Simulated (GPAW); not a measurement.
## TiSe2 (model structure): what the settings do to the optical spectrum

How far do the settings move the optical read-outs of TiSe2 (model structure)? The cell was made here by substitution or stacking, whether or not such a phase is known. The cell given below was relaxed beforehand with the unnamed code.

Main program and level: GPAW 26.7.0; DFT, PBE, plane-wave PAW (GPAW data sets), scalar-relativistic, RPA, optical limit.

## Step 1: Set-up

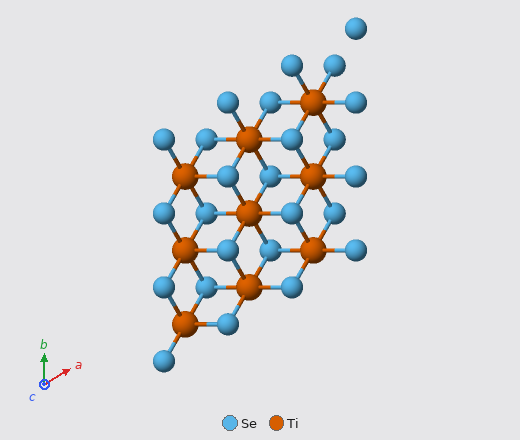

Start, viewed from above; selenium blue, titanium orange. 3×3×1 cells are drawn. Bonds to atoms that aren't drawn are left out. Some periodic images of atoms are drawn too.

The cell holds 3 atoms: 2 Se and 1 Ti. Cell: a = 3.537 Å, b = 3.537 Å, c = 19.415 Å, α = 90.0°, β = 90.0°, γ = 60.0°. All Te replaced by Se in a single layer of TiTe2. Vacuum lies along c.

As a file:

```cif
data_structure
_symmetry_space_group_name_H-M 'P 1'
_symmetry_Int_Tables_number 1
_cell_length_a 3.5370
_cell_length_b 3.5370
_cell_length_c 19.4153
_cell_angle_alpha 90.000
_cell_angle_beta 90.000
_cell_angle_gamma 60.000
_cell_volume 210.35
loop_
_atom_site_label
_atom_site_type_symbol
_atom_site_fract_x
_atom_site_fract_y
_atom_site_fract_z
_atom_site_occupancy
Se1 Se 0.00000 0.00000 0.57985 1
Se2 Se 0.66667 0.66667 0.42015 1
Ti3 Ti 0.33333 0.33333 0.50000 1
```

## Step 2: Ground state

First the ground state: is it a metal or has it a gap?

This step: DFT, PBE, plane-wave PAW (GPAW data sets), scalar-relativistic, ground state (GPAW 26.7.0).

Contents of gs.py:

```python
from ase import Atoms
from ase.dft.bandgap import bandgap
from gpaw import GPAW, PW, FermiDirac

atoms = Atoms(['Se', 'Se', 'Ti'],
              cell=[[3.53699601, 0.00000000, 0.00000000],
                    [1.76849801, 3.06312839, 0.00000000],
                    [0.00000000, 0.00000000, 19.41534880]],
              scaled_positions=[[1.00000000, 0.00000000, 0.57984641],
                                [0.66666667, 0.66666667, 0.42015359],
                                [0.33333333, 0.33333333, 0.50000000]],
              pbc=[True, True, False])
atoms.calc = GPAW(mode=PW(400), xc='PBE', kpts={'size': (7, 7, 1), 'gamma': True},
                  occupations=FermiDirac(0.05), maxiter=150, txt='gs.txt')
print('energy (eV)', atoms.get_potential_energy())
print('Fermi level (eV)', atoms.calc.get_fermi_level())
print('valence electrons', atoms.calc.get_number_of_electrons())
print('gap (eV)', bandgap(atoms.calc, output=None)[0])
print('direct gap (eV)', bandgap(atoms.calc, direct=True, output=None)[0])
atoms.calc.write('gs.gpw')
```

Started as:

```
$ OMP_NUM_THREADS=1 python gs.py
```

Numbers of over 12 decimals in the logs are rounded to 6 here.

What it wrote:

```text
__  _  _
 | _ |_)|_||  |
 |__||  | ||/\| - 26.7.0

Versions:
  Python: 3.12.14
  ASE:    3.29.0
  Numpy:  2.5.5
  Scipy:  1.18.1
  Libxc:  7.0.0

Input parameters:
  mode=PW(ecut=400.0),
  kpts=MonkhorstPack(size=(7, 7, 1), gamma=True),
  maxiter=150,
  occupations=Occupations(name='fermi-dirac', width=0.05, fixmagmom=False),
  xc=XC(name='PBE')

Diagonalizing LCAO Hamiltonian
Converting LCAO to pw mode

           Se

[...]
|          0 |       -59.397 |     2.000 |
|        ... |               |           |
|          2 |       -35.611 |     2.000 |
|          3 |       -35.611 |     2.000 |
[...]
|         17 |         2.845 |     0.000 |
|         18 |         3.321 |     0.000 |

No gap
No difference between direct/indirect transitions
vacuum-level: 3.597  # V

--- standard output ---
energy (eV) -16.932822
Fermi level (eV) -1.769849
valence electrons 24.0
gap (eV) 0.0
direct gap (eV) 0.0
[key lines of the parts left out:]
Converged in 12 steps
Free energy:     -16.936995
dipole moment: (-19.718342, -11.384390, 0.000143)  # |e|*Ang
```

Elapsed: 33 s, on 1 thread of Arm Neoverse V2, shared host; peak memory 0.21 GiB.

Numbers from this step:

```
energy       : -16.93 eV
Fermi energy : -1.770 eV
electrons    : 24
```

There are states at the Fermi level within the smearing, so the occupations stay smeared and the carriers get a Drude term.

## Step 3: Bands for the response

At the fixed density, many empty bands are solved on the mesh of the response, since the spectrum sums over them.

This step: DFT, PBE, plane-wave PAW (GPAW data sets), scalar-relativistic, bands at fixed density (GPAW 26.7.0).

Contents of nscf.py:

```python
from ase.dft.bandgap import bandgap
from gpaw import GPAW, FermiDirac

calc = GPAW('gs.gpw').fixed_density(kpts={'size': (24, 24, 1), 'gamma': True}, nbands=37, convergence={'bands': 31},
                                    occupations=FermiDirac(0.05), txt='nscf.txt')
print('gap (eV)', bandgap(calc, output=None)[0])
print('direct gap (eV)', bandgap(calc, direct=True, output=None)[0])
calc.write('full.gpw', mode='all')
```

Started as:

```
$ OMP_NUM_THREADS=1 python nscf.py
```

What it wrote:

```text
Diagonalizing LCAO Hamiltonian
Converting LCAO to pw mode
convergence criteria:
- Maximum integral of absolute [eigenst]ate change: 4e-08 eV^2 / valence electron
maximum number of iterations: 150

SCF iterations
|iter     |      energy | eigst |  dens |
|iter:   1||             | +2.54 |       |
|iter:   2||             | +1.20 |       |
|iter:   3||             | +0.19 |       |
[...]
|iter:   9||             | -5.81 |       |
|iter:  10||             | -6.65 |       |
|iter:  11||             | -7.41c|       |
SCF steps: 11
  __  _  _
 | _ |_)|_||  |
 |__||  | ||/\| - 26.7.0

Versions:
  Python: 3.12.14
  ASE:    3.29.0
  Numpy:  2.5.5
  Scipy:  1.18.1
  Libxc:  7.0.0

Input parameters:
  mode=PW(ecut=400.0),
  convergence={'bands': 31},
  gpts=array([18, 18, 90]),
  kpts=MonkhorstPack(size=(24, 24, 1), gamma=True),
  maxiter=150,
  nbands=37,
  occupations=Occupations(name='fermi-dirac', width=0.05, fixmagmom=False),
  parallel={},
  xc=XC(name='PBE')

--- standard output ---
gap (eV) 0.0
direct gap (eV) 0.0
```

It took 10 min on 1 thread; peak memory 1.1 GiB.

## Step 4: Dielectric function, RPA

Transitions between filled and empty bands, summed over the zone, give the optical response, so mesh, band count and broadening shape it.

The induced potential is part of this response.

This step: DFT, PBE, plane-wave PAW (GPAW data sets), scalar-relativistic, RPA, optical limit (GPAW 26.7.0).

Contents of df.py:

```python
from gpaw.response.df import DielectricFunction

df = DielectricFunction('full.gpw', frequencies={'type': 'nonlinear', 'domega0': 0.03, 'omega2': 8},
                        ecut=50,
                        eta=0.1,
                        nbands=31,
                        truncation='2D',
                        rate=0.2,
                        txt='df.txt')
for direction in ['x', 'z']:
    df.get_polarizability(xc='RPA', direction=direction, filename=f'df_{direction}.csv')
```

Started as:

```
$ OMP_NUM_THREADS=1 python df.py
```

What it wrote:

```text
Using integrator: PointIntegrator
NonLinearFrequencyDescriptor(from 0.000 to 70.925 eV, 507 points)
Nonperiodic BCs:  [False False  True]
Using integrator: PointIntegrator
NonLinearFrequencyDescriptor(from 0.000 to 70.925 eV, 507 points)
Nonperiodic BCs:  [False False  True]
Using integrator: PointIntegrator

Calculating chi0 body with:
    Ground state adapter containing:
    Number of spins: 1
    Number of kpoints: 576
    Number of irreducible kpoints: 290
    Number of completely occupied states: 10
    Number of partially occupied states: 14

[...]
Integral kind: spectral function wings

Calculating drude chi0 with:
    Number of frequency points:507
    Plasma frequency decay rate: 0.2 eV

    Ground state adapter containing:
    Number of spins: 1
    Number of kpoints: 576
    Number of irreducible kpoints: 290
    Number of completely occupied states: 10
    Number of partially occupied states: 14

Symmetries of q_c:
    Direct symmetries (Uq -> q): 1
    Indirect symmetries (TUq -> q): 1
In total 2 allowed symmetries.

290 groups of equivalent kpoints. 49.652778% reduction.

Integral kind: intraband
Plasma frequency:
[[1.3-0.j 0. +0.j 0. +0.j]
 [0. +0.j 1.3-0.j 0. +0.j]
 [0. +0.j 0. +0.j 0. -0.j]]
```

Run time: 1.8 min. Hardware: 1 thread; peak memory 1 GiB.

This step gave:

| Property | Result |
| --- | --- |
| strongest absorbance peak | 3.618 eV |
| peak absorbance | 13.35 % |

The absorbance of the free sheet, E ∥ x has structure finer than the step of the table below, so its rows give means over 0.5 eV, whole bins alone (the curve runs from 0.619 to 9.96 eV). Peaks (eV: height): 1.31: 12.5, 3.64: 13.3, 4.75: 11.5, 9.55: 11.0.

The absorbance of the free sheet, E ∥ x by photon energy; means over each step:

```
photon energy (eV)  absorbance of the free sheet, E ∥ x (%)
               1.0                                     8.28
               1.5                                     7.72
               2.0                                     4.03
               2.5                                     5.15
               3.0                                     6.01
               3.5                                     11.3
               4.0                                     10.7
               4.5                                     10.9
               5.0                                     9.51
               5.5                                     7.15
               6.0                                     4.47
               6.5                                     3.42
               7.0                                     4.41
               7.5                                     6.95
               8.0                                     7.41
               8.5                                     8.53
               9.0                                     9.44
               9.5                                     10.7
```

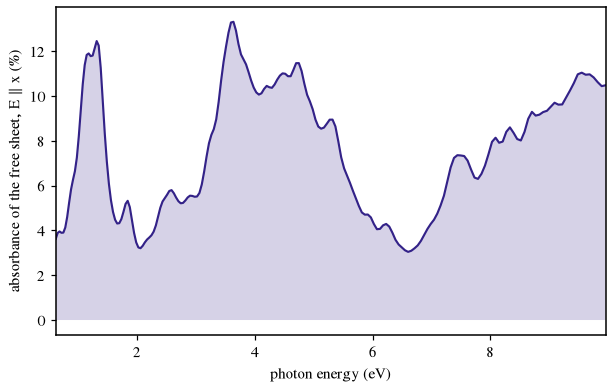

Absorbance of the free sheet, E ∥ x, plotted against photon energy.

## Step 5: Fewer bands

Against step 4, at the same geometry, the band count changes.

How many empty bands does the window need?

Changes to df.py since step 4:

```diff
@@ -5,3 +5,3 @@
                         eta=0.1,
-                        nbands=31,
+                        nbands=18,
                         truncation='2D',
@@ -9,3 +9,3 @@
                         txt='df.txt')
-for direction in ['x', 'z']:
+for direction in ['x']:
     df.get_polarizability(xc='RPA', direction=direction, filename=f'df_{direction}.csv')
```

Started as:

```
$ OMP_NUM_THREADS=1 python df.py
```

What it wrote:

```text
Using integrator: PointIntegrator
NonLinearFrequencyDescriptor(from 0.000 to 64.819 eV, 497 points)
Nonperiodic BCs:  [False False  True]
Using integrator: PointIntegrator
NonLinearFrequencyDescriptor(from 0.000 to 64.819 eV, 497 points)
Nonperiodic BCs:  [False False  True]
Using integrator: PointIntegrator

Calculating chi0 body with:
    Ground state adapter containing:
    Number of spins: 1
    Number of kpoints: 576
    Number of irreducible kpoints: 290
    Number of completely occupied states: 10
    Number of partially occupied states: 14

[...]
Integral kind: spectral function wings

Calculating drude chi0 with:
    Number of frequency points:497
    Plasma frequency decay rate: 0.2 eV

    Ground state adapter containing:
    Number of spins: 1
    Number of kpoints: 576
    Number of irreducible kpoints: 290
    Number of completely occupied states: 10
    Number of partially occupied states: 14

Symmetries of q_c:
    Direct symmetries (Uq -> q): 1
    Indirect symmetries (TUq -> q): 1
In total 2 allowed symmetries.

290 groups of equivalent kpoints. 49.652778% reduction.

Integral kind: intraband
Plasma frequency:
[[1.3-0.j 0. +0.j 0. +0.j]
 [0. +0.j 1.3-0.j 0. +0.j]
 [0. +0.j 0. +0.j 0. -0.j]]
```

Elapsed: 56 s, on 1 thread; peak memory 0.98 GiB.

Read-outs, printed or worked out from the files:

- strongest absorbance peak: 3.620 eV
- peak absorbance: 13.47 %

The runs together. The absorbance of the free sheet by photon energy; read off at these points:

```
photon energy (eV)  base run (%)  fewer bands (%)
              1.00          7.91             7.93
              1.31          12.4             12.6
              1.50          6.68             6.80
              2.00          3.37             3.46
              2.50          5.56             5.63
              3.00          5.51             5.58
              3.50          12.0             12.1
              3.64          13.3             13.4
              4.00          10.3             10.4
              4.50          11.0             11.3
              4.75          11.4             11.8
              5.00          9.23             9.53
              5.50          6.92             6.94
              6.00          4.40                -
              6.50          3.23                -
              7.00          4.34                -
              7.44          7.36                -
              7.50          7.34                -
              8.00          7.71                -
              8.50          8.03                -
              9.00          9.45                -
              9.50          11.0                -
```

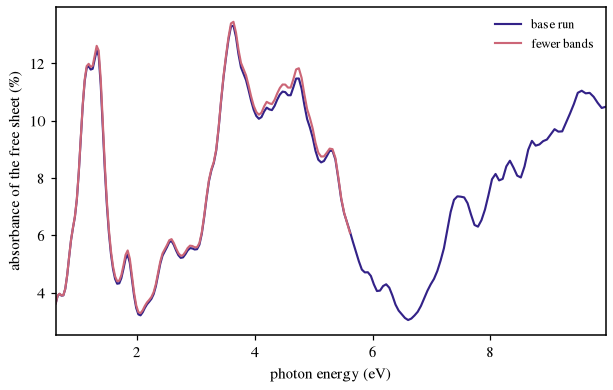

Absorbance of the free sheet against photon energy.

The strongest peak stays at 3.62 eV, at about the same cost with the bands' step included (this step alone took 56 s, against 1.8 min). The two runs hold different numbers of directions, so their times don't compare closely.

## Step 6: Local-field cutoff, 15 eV

The size of the dielectric matrix is changed.

Contents of df.py:

```python
from gpaw.response.df import DielectricFunction

df = DielectricFunction('full.gpw', frequencies={'type': 'nonlinear', 'domega0': 0.03, 'omega2': 8},
                        ecut=15,
                        eta=0.1,
                        nbands=31,
                        truncation='2D',
                        rate=0.2,
                        txt='df.txt')
for direction in ['z']:
    df.get_polarizability(xc='RPA', direction=direction, filename=f'df_{direction}.csv')
```

Started as:

```
$ OMP_NUM_THREADS=1 python df.py
```

What it wrote:

```text
Using integrator: PointIntegrator
NonLinearFrequencyDescriptor(from 0.000 to 70.925 eV, 507 points)
Nonperiodic BCs:  [False False  True]
Using integrator: PointIntegrator
NonLinearFrequencyDescriptor(from 0.000 to 70.925 eV, 507 points)
Nonperiodic BCs:  [False False  True]
Using integrator: PointIntegrator

Calculating chi0 body with:
    Ground state adapter containing:
    Number of spins: 1
    Number of kpoints: 576
    Number of irreducible kpoints: 290
    Number of completely occupied states: 10
    Number of partially occupied states: 14

[...]
Integral kind: spectral function wings

Calculating drude chi0 with:
    Number of frequency points:507
    Plasma frequency decay rate: 0.2 eV

    Ground state adapter containing:
    Number of spins: 1
    Number of kpoints: 576
    Number of irreducible kpoints: 290
    Number of completely occupied states: 10
    Number of partially occupied states: 14

Symmetries of q_c:
    Direct symmetries (Uq -> q): 1
    Indirect symmetries (TUq -> q): 1
In total 2 allowed symmetries.

290 groups of equivalent kpoints. 49.652778% reduction.

Integral kind: intraband
Plasma frequency:
[[1.3-0.j 0. +0.j 0. +0.j]
 [0. +0.j 1.3-0.j 0. +0.j]
 [0. +0.j 0. +0.j 0. -0.j]]
```

The job ended after 98 s (1 thread; peak memory 0.36 GiB).

The local-field cutoff is low, so local fields may not be converged.

The Im polarisability per area has structure finer than the step of the table below, so its rows give means over 0.5 eV, whole bins alone (the curve runs from 0.619 to 9.96 eV). Peaks (eV: height): base run 6.02: 0.0871, 7.21: 0.0980, 7.79: 0.121; local-field cutoff, 15 eV 6.02: 0.0859, 7.21: 0.0910, 7.79: 0.117.

The runs together. Table of Im polarisability per area by photon energy; means over each step:

```
photon energy (eV)  base run (Å)  local-field cutoff, 15 eV (Å)
               1.0        6.4e-4                         6.8e-4
               1.5       0.00129                        0.00168
               2.0       0.00411                        0.00537
               2.5       0.00946                         0.0107
               3.0       0.00550                        0.00623
               3.5       0.00705                        0.00780
               4.0       0.00993                         0.0105
               4.5       0.00938                        0.00931
               5.0       0.00987                         0.0101
               5.5        0.0149                         0.0154
               6.0        0.0613                         0.0604
               6.5        0.0576                         0.0554
               7.0        0.0771                         0.0741
               7.5        0.0862                         0.0826
               8.0         0.105                         0.0972
               8.5        0.0776                         0.0715
               9.0        0.0663                         0.0606
               9.5        0.0932                         0.0919
```

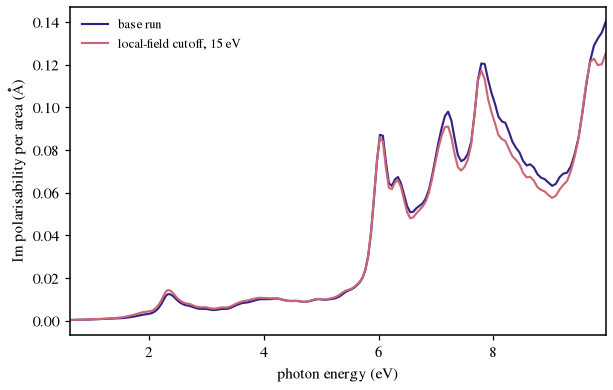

Im polarisability per area, plotted against photon energy.

## Step 7: Broadening, 0.02 eV

The broadening is typed; it stands in for lifetimes and for the finite mesh, and it sets peak heights.

Contents of df.py:

```python
from gpaw.response.df import DielectricFunction

df = DielectricFunction('full.gpw', frequencies={'type': 'nonlinear', 'domega0': 0.03, 'omega2': 8},
                        ecut=50,
                        eta=0.02,
                        nbands=31,
                        truncation='2D',
                        rate=0.2,
                        txt='df.txt')
for direction in ['x']:
    df.get_polarizability(xc='RPA', direction=direction, filename=f'df_{direction}.csv')
```

Started as:

```
$ OMP_NUM_THREADS=1 python df.py
```

What it wrote:

```text
Using integrator: PointIntegrator
NonLinearFrequencyDescriptor(from 0.000 to 70.925 eV, 507 points)
Nonperiodic BCs:  [False False  True]
Using integrator: PointIntegrator
NonLinearFrequencyDescriptor(from 0.000 to 70.925 eV, 507 points)
Nonperiodic BCs:  [False False  True]
Using integrator: PointIntegrator

Calculating chi0 body with:
    Ground state adapter containing:
    Number of spins: 1
    Number of kpoints: 576
    Number of irreducible kpoints: 290
    Number of completely occupied states: 10
    Number of partially occupied states: 14

[...]
Integral kind: spectral function wings

Calculating drude chi0 with:
    Number of frequency points:507
    Plasma frequency decay rate: 0.2 eV

    Ground state adapter containing:
    Number of spins: 1
    Number of kpoints: 576
    Number of irreducible kpoints: 290
    Number of completely occupied states: 10
    Number of partially occupied states: 14

Symmetries of q_c:
    Direct symmetries (Uq -> q): 1
    Indirect symmetries (TUq -> q): 1
In total 2 allowed symmetries.

290 groups of equivalent kpoints. 49.652778% reduction.

Integral kind: intraband
Plasma frequency:
[[1.3-0.j 0. +0.j 0. +0.j]
 [0. +0.j 1.3-0.j 0. +0.j]
 [0. +0.j 0. +0.j 0. -0.j]]
```

Wall time 1.8 min (1 thread); peak memory 1 GiB.

The sum runs over mesh points 0.09 Å⁻¹ apart with no interpolation, so peaks are partly noise of the mesh, and the Drude plasma energy, a sum over the Fermi surface, isn't converged.

The absorbance of the free sheet has structure finer than the step of the table below, so its rows give means over 0.5 eV, whole bins alone (the curve runs from 0.619 to 9.96 eV). Peaks (eV: height): base run 1.31: 12.5, 3.64: 13.3, 4.75: 11.5, 9.55: 11.0; broadening, 0.02 eV 1.14: 16.4, 1.35: 21.0, 3.59: 17.4, 4.20: 12.4, 4.70: 13.5, 8.70: 11.5, 9.48: 12.3.

The runs together. Absorbance of the free sheet against photon energy; means over each step:

```
photon energy (eV)  base run (%)  broadening, 0.02 eV (%)
               1.0          8.28                     9.10
               1.5          7.72                     7.45
               2.0          4.03                     3.64
               2.5          5.15                     5.16
               3.0          6.01                     5.62
               3.5          11.3                     12.2
               4.0          10.7                     10.7
               4.5          10.9                     11.3
               5.0          9.51                     9.47
               5.5          7.15                     7.22
               6.0          4.47                     4.03
               6.5          3.42                     2.91
               7.0          4.41                     3.99
               7.5          6.95                     7.31
               8.0          7.41                     7.26
               8.5          8.53                     8.71
               9.0          9.44                     9.45
               9.5          10.7                     11.1
```

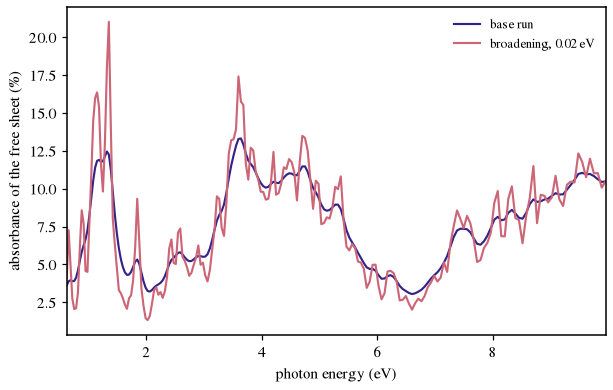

Absorbance of the free sheet, plotted against photon energy.

[end of part 1 of 2]

[Machine, clock and banner lines and Python warnings are left out of the logs.]

[Logs are printed without paths, hosts, clocks, repeated set-up lines and the standing remarks that a program may print on its own settings, such as how far it seeks lower states.]

[Hosts, paths, dates, database ids (printed as entryN), source tags and the programs' standing remarks are cut or masked in the printed files.]
